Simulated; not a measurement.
# BeH2 (Ibam): V_H (site 1), q = 0, part 2 of 2

Aim: the structure, spin and electronic states of V_H (site 1) in BeH2 (Ibam) with charge 0. The model is a cell of 144 host atoms with 1 H taken out.

Plane-wave PAW DFT, PBEsol; relaxation and single points of a defect supercell.

So far: Set-up; Relaxation, PBEsol.

**3. Levels and charges at this geometry**

Level of this step: plane-wave PAW DFT, PBEsol; single point of a neutral defect supercell on the structure relaxed with PBEsol.

This run also reports how far each state near the gap is spread, and the spin density at the nuclei.

The input, q0_M1.point/input.yaml:

```yaml
crystal:
  checkpoint: "../q0_M1.relax_smeared.run"
  host: checkpoint
basis:
  ecutwfc: 420
  xc_grid: 2
hamiltonian:
  xc: pbesol
kpoints:
  mp_grid: { grid: [1, 1, 1] }
magnetization:
  spin_polarized: true
  initial_magnetization: 1
  spin_locking: { lock_magnetization: hard }
scf:
  occupations: { method: fermi_dirac, width: 0.01 }
  max_iter: 100
output:
  forces: true
  eigenvalues: true
  charged_corrections:
    epsilon: [3.63, 3.74, 3.59]
    static_epsilon: [4.37, 5.16, 5.26]
    defect_position: [0.621773, 0.447316, 0.415093]
  eigenstates: { localisation: true }
  populations: true
  efg: {}
  band_densities: [{ bands: [v1, v1] }, { bands: [c1, c1] }]
  write_density: true
  write_potential: true
  volumetric_format: npy
  elf: true
checkpoint:
  read: "../q0_M1.relax_smeared.run"
  write: "../q0_M1.point.run"
  compress: false
  write_wavefunctions: false
  write_every: 100000
```

Run with:

```bash
> dft run input.yaml --threads 4 --pin off --max-ram 7536MiB --backend cpu --events-out ev --progress --plain --runs-dir out
```

Numbers of over 12 decimals in the logs are rounded to 6 here.

Output:

```text
[...]
crystal.checkpoint: the structure is that of <dir>, a `relax` run, at its step 5: its result, under pbesol at a charge of 0 e; 143 atoms read, 0 with a starting moment; crystal.structure_sha256 for this input is
[...]
Crystal: 143 atoms, lattice volume = 1054.414 Å³
Basis set: ecut = 420 eV, 20653 PW (Γ), exchange–correlation on 180×180×180 points (8 copies of the dense FFT grid, shifted against one another)
Bands: 239, of which v1, the nominal top of the filled ones, is band 96 counted from 1 (95 counted from 0)
Symmetry: 1 space group operations
[...]
k-points: 1
[...]
Starting moments: Σ|m| = 1 μB on 143 of 143 sites; this step starts from the density that it was given
[...]
SCF iter   1: F=—  HF=-5824.295671 eV  |F-HF|=—  |Δ(HF+E_count)|=         —  Δρ=2.79e-7 (↑2.67e-7 ↓2.79e-7)  dr2=3.28e-9  dr2_m=1.91e-10  M=1.000 μB ∫|m|=1.069 μB  β_m=0.30  ethr=5.43e-12  ⟨swp⟩=4.5  Hψ=1010  notcnv=0
[...]
SCF iter   2: F=-5824.295671 eV  HF=-5824.295671 eV  |F-HF|=2.10e-9  |Δ(HF+E_count)|=   1.46e-9  Δρ=2.14e-7 (↑2.03e-7 ↓2.14e-7)  dr2=1.90e-9  dr2_m=1.14e-10  M=1.000 μB ∫|m|=1.069 μB  ethr=1.72e-12  ⟨swp⟩=5.0  Hψ=1176  notcnv=0
SCF 1 converged in 2 iterations: F = -5824.295671 eV  dr2 = 1.90e-9
[...]
SCF converged after 2 iterations
Magnetization: 1.0000 μB (96.0000 up, 95.0000 down)
Absolute magnetization: 1.0698 μB (∫|ρ↑−ρ↓|, with the PAW one-centre terms)
[...]
Per-site moments (μB) at R_I (Å): [(4.500814463534268e-5, 0.591019), (-6.76659218524213e-5, 0.590982), (3.001639867503277e-6, 0.585587), [... 140 left out ...]
Free energy (F): -5824.295671 eV
[...]
Internal energy: -5824.295671 eV  (E = F + TS)
E sigma→0 (E₀):  -5824.295671 eV
Fermi energy:    2.085017 (↑ 2.664929, ↓ 0.917386) eV
[...]
--- Forces (eV/Å), atoms counted from 1 ---
  atom   1  Be    -0.00046672     0.00061690     0.00065712
  atom   2  Be    -0.00051017    -0.00211775    -0.00015928
  [... 7 atoms left out ...]
  atom  10  H     -0.00020231     0.00158359     0.00083265
  [... 62 atoms left out ...]
  atom  73  Be    -0.00257915     0.00162494     0.00650029
  [... 1 atom left out ...]
  atom  75  Be    -0.00195526    -0.00139870     0.00035057
  [... 8 atoms left out ...]
  atom  84  H      0.00106705    -0.00158412     0.00027826
  [... 2 atoms left out ...]
  atom  87  H      0.00225935     0.00011102    -0.00341513
  [... 1 atom left out ...]
  atom  89  H     -0.00004453     0.00093928    -0.00050918
  [... 12 atoms left out ...]
  atom 102  H      0.00105446     0.00022574     0.00131394
  [... 12 atoms left out ...]
  atom 115  H      0.00054322    -0.00017614    -0.00109098
  [... 21 atoms left out ...]
  atom 137  H      0.00011144    -0.00025956    -0.00050907
  [... 5 atoms left out ...]
  atom 143  H     -0.00040962     0.00060895    -0.00061597
  max |Σ_I F_I| component: 7.81e-6 eV/Å
--- PAW observables at the nuclei: V_zz in 10²¹ V/m², potentials from the cell's mean, atoms counted from 1 ---
  [... 18 lines on atoms farther from the defect left out ...]
  atom  10  H  V_zz =    +1.149468   η = 0.5930   by run symmetry: allowed
            electrostatic potential = -36.451169 V   contact ρ = 3.035093 e/Å³   contact ρ_s (e/Å³): all electrons -0.002436, valence -0.002465
  [... 124 lines on atoms farther from the defect left out ...]
  atom  73  Be V_zz =    +0.285511   η = 0.2521   by run symmetry: allowed
[...]
atom  75  Be V_zz =    +0.320619   η = 0.2057   by run symmetry: allowed
[...]
atom  84  H  V_zz =    +1.284082   η = 0.4795   by run symmetry: allowed
[...]
atom  87  H  V_zz =    +1.093474   η = 0.6400   by run symmetry: allowed
[...]
atom  89  H  V_zz =    +1.228621   η = 0.5221   by run symmetry: allowed
[...]
atom 102  H  V_zz =    +1.362695   η = 0.4297   by run symmetry: allowed
[...]
atom 115  H  V_zz =    +1.131423   η = 0.5622   by run symmetry: allowed
[...]
atom 137  H  V_zz =    +1.288507   η = 0.4619   by run symmetry: allowed
[...]
atom 143  H  V_zz =    +1.198848   η = 0.5063   by run symmetry: allowed
[...]
--- Band table (eV) ---
[...]
--- Löwdin populations: 143 sites ---
  site symbol       q [e]    m [muB]
     0     Be      0.5759     0.0001
     1     Be      0.5781     0.0015
  [... 7 atoms left out ...]
     9      H      1.5841     0.0120
  [... 62 atoms left out ...]
    72     Be      0.7279     0.1974
  [... 1 atom left out ...]
    74     Be      0.7089     0.1997
  [... 8 atoms left out ...]
    83      H      1.5954     0.0090
  [... 2 atoms left out ...]
    86      H      1.5880     0.0461
  [... 1 atom left out ...]
    88      H      1.5906     0.0141
  [... 12 atoms left out ...]
   101      H      1.5958     0.0081
  [... 12 atoms left out ...]
   114      H      1.5773    -0.0034
  [... 21 atoms left out ...]
   136      H      1.5917     0.0006
  [... 5 atoms left out ...]
   142      H      1.5875     0.0002
  spilling = 0.064623 (of n_electrons = 191.000000)
--- Band densities, each state counted as filled ---
  window                                       electrons  max residual (eV)  cut levels
  bands: [v1, v1]                    1.000000 + 1.000000             4.9e-5           0
  bands: [c1, c1]                    1.000000 + 1.000000             4.6e-6           0
```

Wall time 12 s (4 threads of Intel Xeon 6975P-C (Granite Rapids), shared host); peak memory 2.1 GiB.

From eigenstates.tsv, first k-point; energies on the run's zero. The participation number counts the atoms that a state is spread over, of 143; bands count from 0.

| spin | band | energy (eV) | occupation | participation | largest share on | share |
| --- | --- | --- | --- | --- | --- | --- |
| down | 89 | -1.424 | 1.00 | 84.9 | H63 | 0.03 |
| down | 90 | -1.139 | 1.00 | 52.7 | H103 | 0.05 |
| down | 91 | -1.078 | 1.00 | 49.4 | H86 | 0.05 |
| down | 92 | -1.075 | 1.00 | 68.8 | H49 | 0.03 |
| down | 93 | -1.060 | 1.00 | 60.1 | H84 | 0.04 |
| down | 94 | -1.008 | 1.00 | 102.3 | H14 | 0.02 |
| down | 95 | 2.842 | 0.00 | 8.1 | Be75 | 0.24 |
| down | 96 | 4.019 | 0.00 | 127.7 | H103 | 0.01 |
| down | 97 | 4.383 | 0.00 | 120.3 | H61 | 0.01 |
| down | 98 | 4.403 | 0.00 | 106.1 | H140 | 0.02 |
| down | 99 | 4.406 | 0.00 | 108.2 | Be56 | 0.02 |
| up | 90 | -1.158 | 1.00 | 51.2 | H103 | 0.05 |
| up | 91 | -1.082 | 1.00 | 75.1 | H49 | 0.03 |
| up | 92 | -1.080 | 1.00 | 50.6 | H86 | 0.05 |
| up | 93 | -1.071 | 1.00 | 74.7 | H137 | 0.04 |
| up | 94 | -1.014 | 1.00 | 98.5 | H14 | 0.02 |
| up | 95 | 1.328 | 1.00 | 6.2 | Be75 | 0.28 |
| up | 96 | 4.002 | 0.00 | 128.3 | H137 | 0.01 |
| up | 97 | 4.368 | 0.00 | 122.7 | H61 | 0.01 |
| up | 98 | 4.387 | 0.00 | 118.2 | H63 | 0.02 |
| up | 99 | 4.393 | 0.00 | 110.1 | H46 | 0.01 |
| up | 100 | 4.399 | 0.00 | 102.1 | H107 | 0.02 |

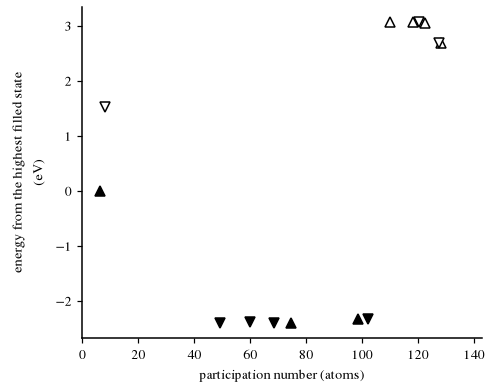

States next to the filling edge at the first k-point: energy against spread. Filled marks are occupied, open marks empty; triangles up and down are the spins.

Under PBEsol at the zone centre alone, the highest filled state is spin up, spread over 6 of 143 atoms, and the lowest empty one, 1.51 eV above it, is spin down, spread over 8 of 143 atoms.

Löwdin populations of the atoms near the centre, and their excess over far atoms of the same element, which can also hold differences between inequivalent host sites (the log counts sites from 0):

| atom | distance from the centre (Å) | electrons | excess |
| --- | --- | --- | --- |
| Be75 | 1.43 | 0.709 | 0.141 |
| Be73 | 1.49 | 0.728 | 0.160 |
| H115 | 2.09 | 1.577 | -0.013 |
| H102 | 2.12 | 1.596 | 0.005 |
| H10 | 2.33 | 1.584 | -0.006 |
| H89 | 2.36 | 1.591 | 0.000 |
| H84 | 2.39 | 1.595 | 0.005 |
| H137 | 2.48 | 1.592 | 0.001 |

The largest moments in the atoms' spheres: Be73 0.04, Be75 0.04, H87 0.01, H29 0.01, H9 0.00, H89 0.00 μB.

Isotropic hyperfine couplings from the contact spin densities (Fermi contact term with core polarisation, no dipolar part), the largest:

| atom | isotope | distance from the centre (Å) | contact spin density (e/Å³) | A (MHz) |
| --- | --- | --- | --- | --- |
| Be75 | 9Be | 1.43 | 0.418 | -38.9 |
| H87 | 1H | 2.59 | 0.0531 | 35.2 |
| Be73 | 9Be | 1.49 | 0.376 | -35.0 |
| H29 | 1H | 4.25 | 0.0265 | 17.6 |
| H115 | 1H | 2.09 | -0.0223 | -14.8 |
| H9 | 1H | 3.35 | 0.0185 | 12.2 |
| H14 | 1H | 2.61 | 0.0116 | 7.7 |
| H85 | 1H | 4.01 | 0.0111 | 7.4 |
| H102 | 1H | 2.12 | -0.0103 | -6.8 |
| H88 | 1H | 4.18 | 0.0101 | 6.7 |

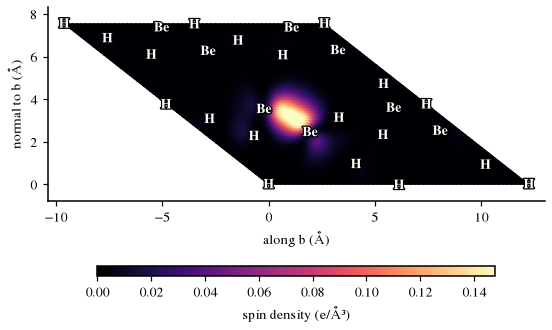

Spin density in the bc plane at fractional x = 0.622, through the centre, with atoms of Be and H within 0.45 Å of it.

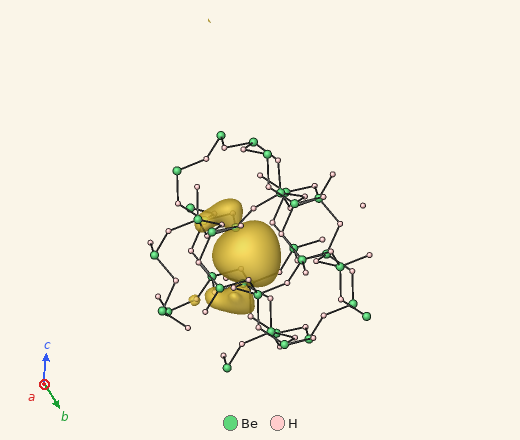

Surface of spin density = 0.011 e/Å³, which holds about 70 % of the integral of its size. Atoms within 5.5 Å of the centre are drawn. Bonds to atoms that aren't drawn are left out.

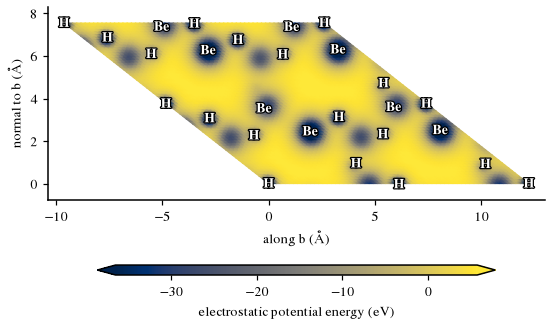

Electrostatic potential energy in the bc plane at fractional x = 0.622, through the centre, with atoms of Be and H within 0.45 Å of it. With pseudopotentials it is smooth inside the atoms' cores, unlike the true potential.

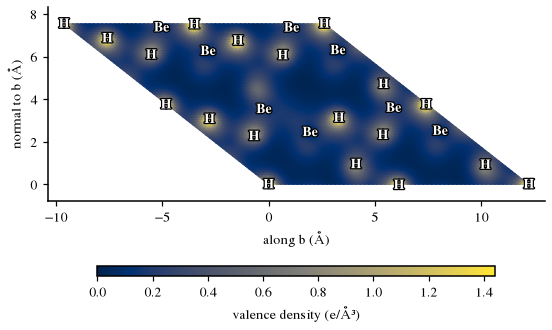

Valence density in the bc plane at fractional x = 0.622, through the centre, with atoms of Be and H within 0.45 Å of it. It is the smooth field of the valence electrons, not physical close to the nuclei.

From the caveats of place-levels on the PBEsol run of this state at the zone centre alone, each cut to its opening words:

- charge 0 (1 μB): its only k-point is the zone centre, where a defect's energies can be off by tenths of an eV or more
- charge 0 (1 μB): flagged: stability check not made

**4. What came out**

| Item | Value |
| --- | --- |
| charge | 0 |
| total moment | 1.00 μB, locked in the input |
| energy gained in the first finished relaxation of this state as set up | 0.72 eV, from the randomly displaced start |
| largest displacement from the ideal sites | 0.27 Å |
| atoms nearest to the centre | Be 1.43, Be 1.49, H 2.09, H 2.12, H 2.33, H 2.36, H 2.39 Å |
| highest filled state at the first k-point | spin up, spread over 6 of 143 atoms |
| lowest empty state at the first k-point | 1.51 eV above it, spin down, spread over 8 of 143 atoms |
| largest contact hyperfine coupling | -39 MHz (9Be, Be75) |

At charge 0 the cell relaxes by 0.72 eV from its start (a figure that depends in part on that start) in its first finished relaxation; after the last one (PBEsol) atoms stand up to 0.27 Å from the ideal sites; at the first k-point the highest filled state is spread over 6 of 143 atoms and the lowest empty one lies 1.51 eV above it. place-levels (PBEsol) holds charge 0 at 1 μB. The energy fell by 0.720 eV from the randomly displaced start; against the sites as typed, H102 ends farthest off, by 0.27 Å. What this leaves open: sampling at the zone centre alone can move energies of charged and open-shell states by tenths of an eV or more in cells of this size; the images are only 8.0 Å apart; PBEsol makes the gap too small and tends to spread out bound carriers.

[Logs are printed without paths, hosts, clocks, repeated set-up lines and the standing remarks that a program may print on its own settings, such as how far it seeks lower states.]

[Hosts, paths, dates, database ids (printed as entryN), source tags and the programs' standing remarks are cut or masked in the printed files.]

[A defect's name tells the site on which it was built; relaxed atoms can leave that site.]

[For some hosts the program warned that the k-mesh of the response run may be too coarse for force constants and the static dielectric constant; such warnings are not shown here.]
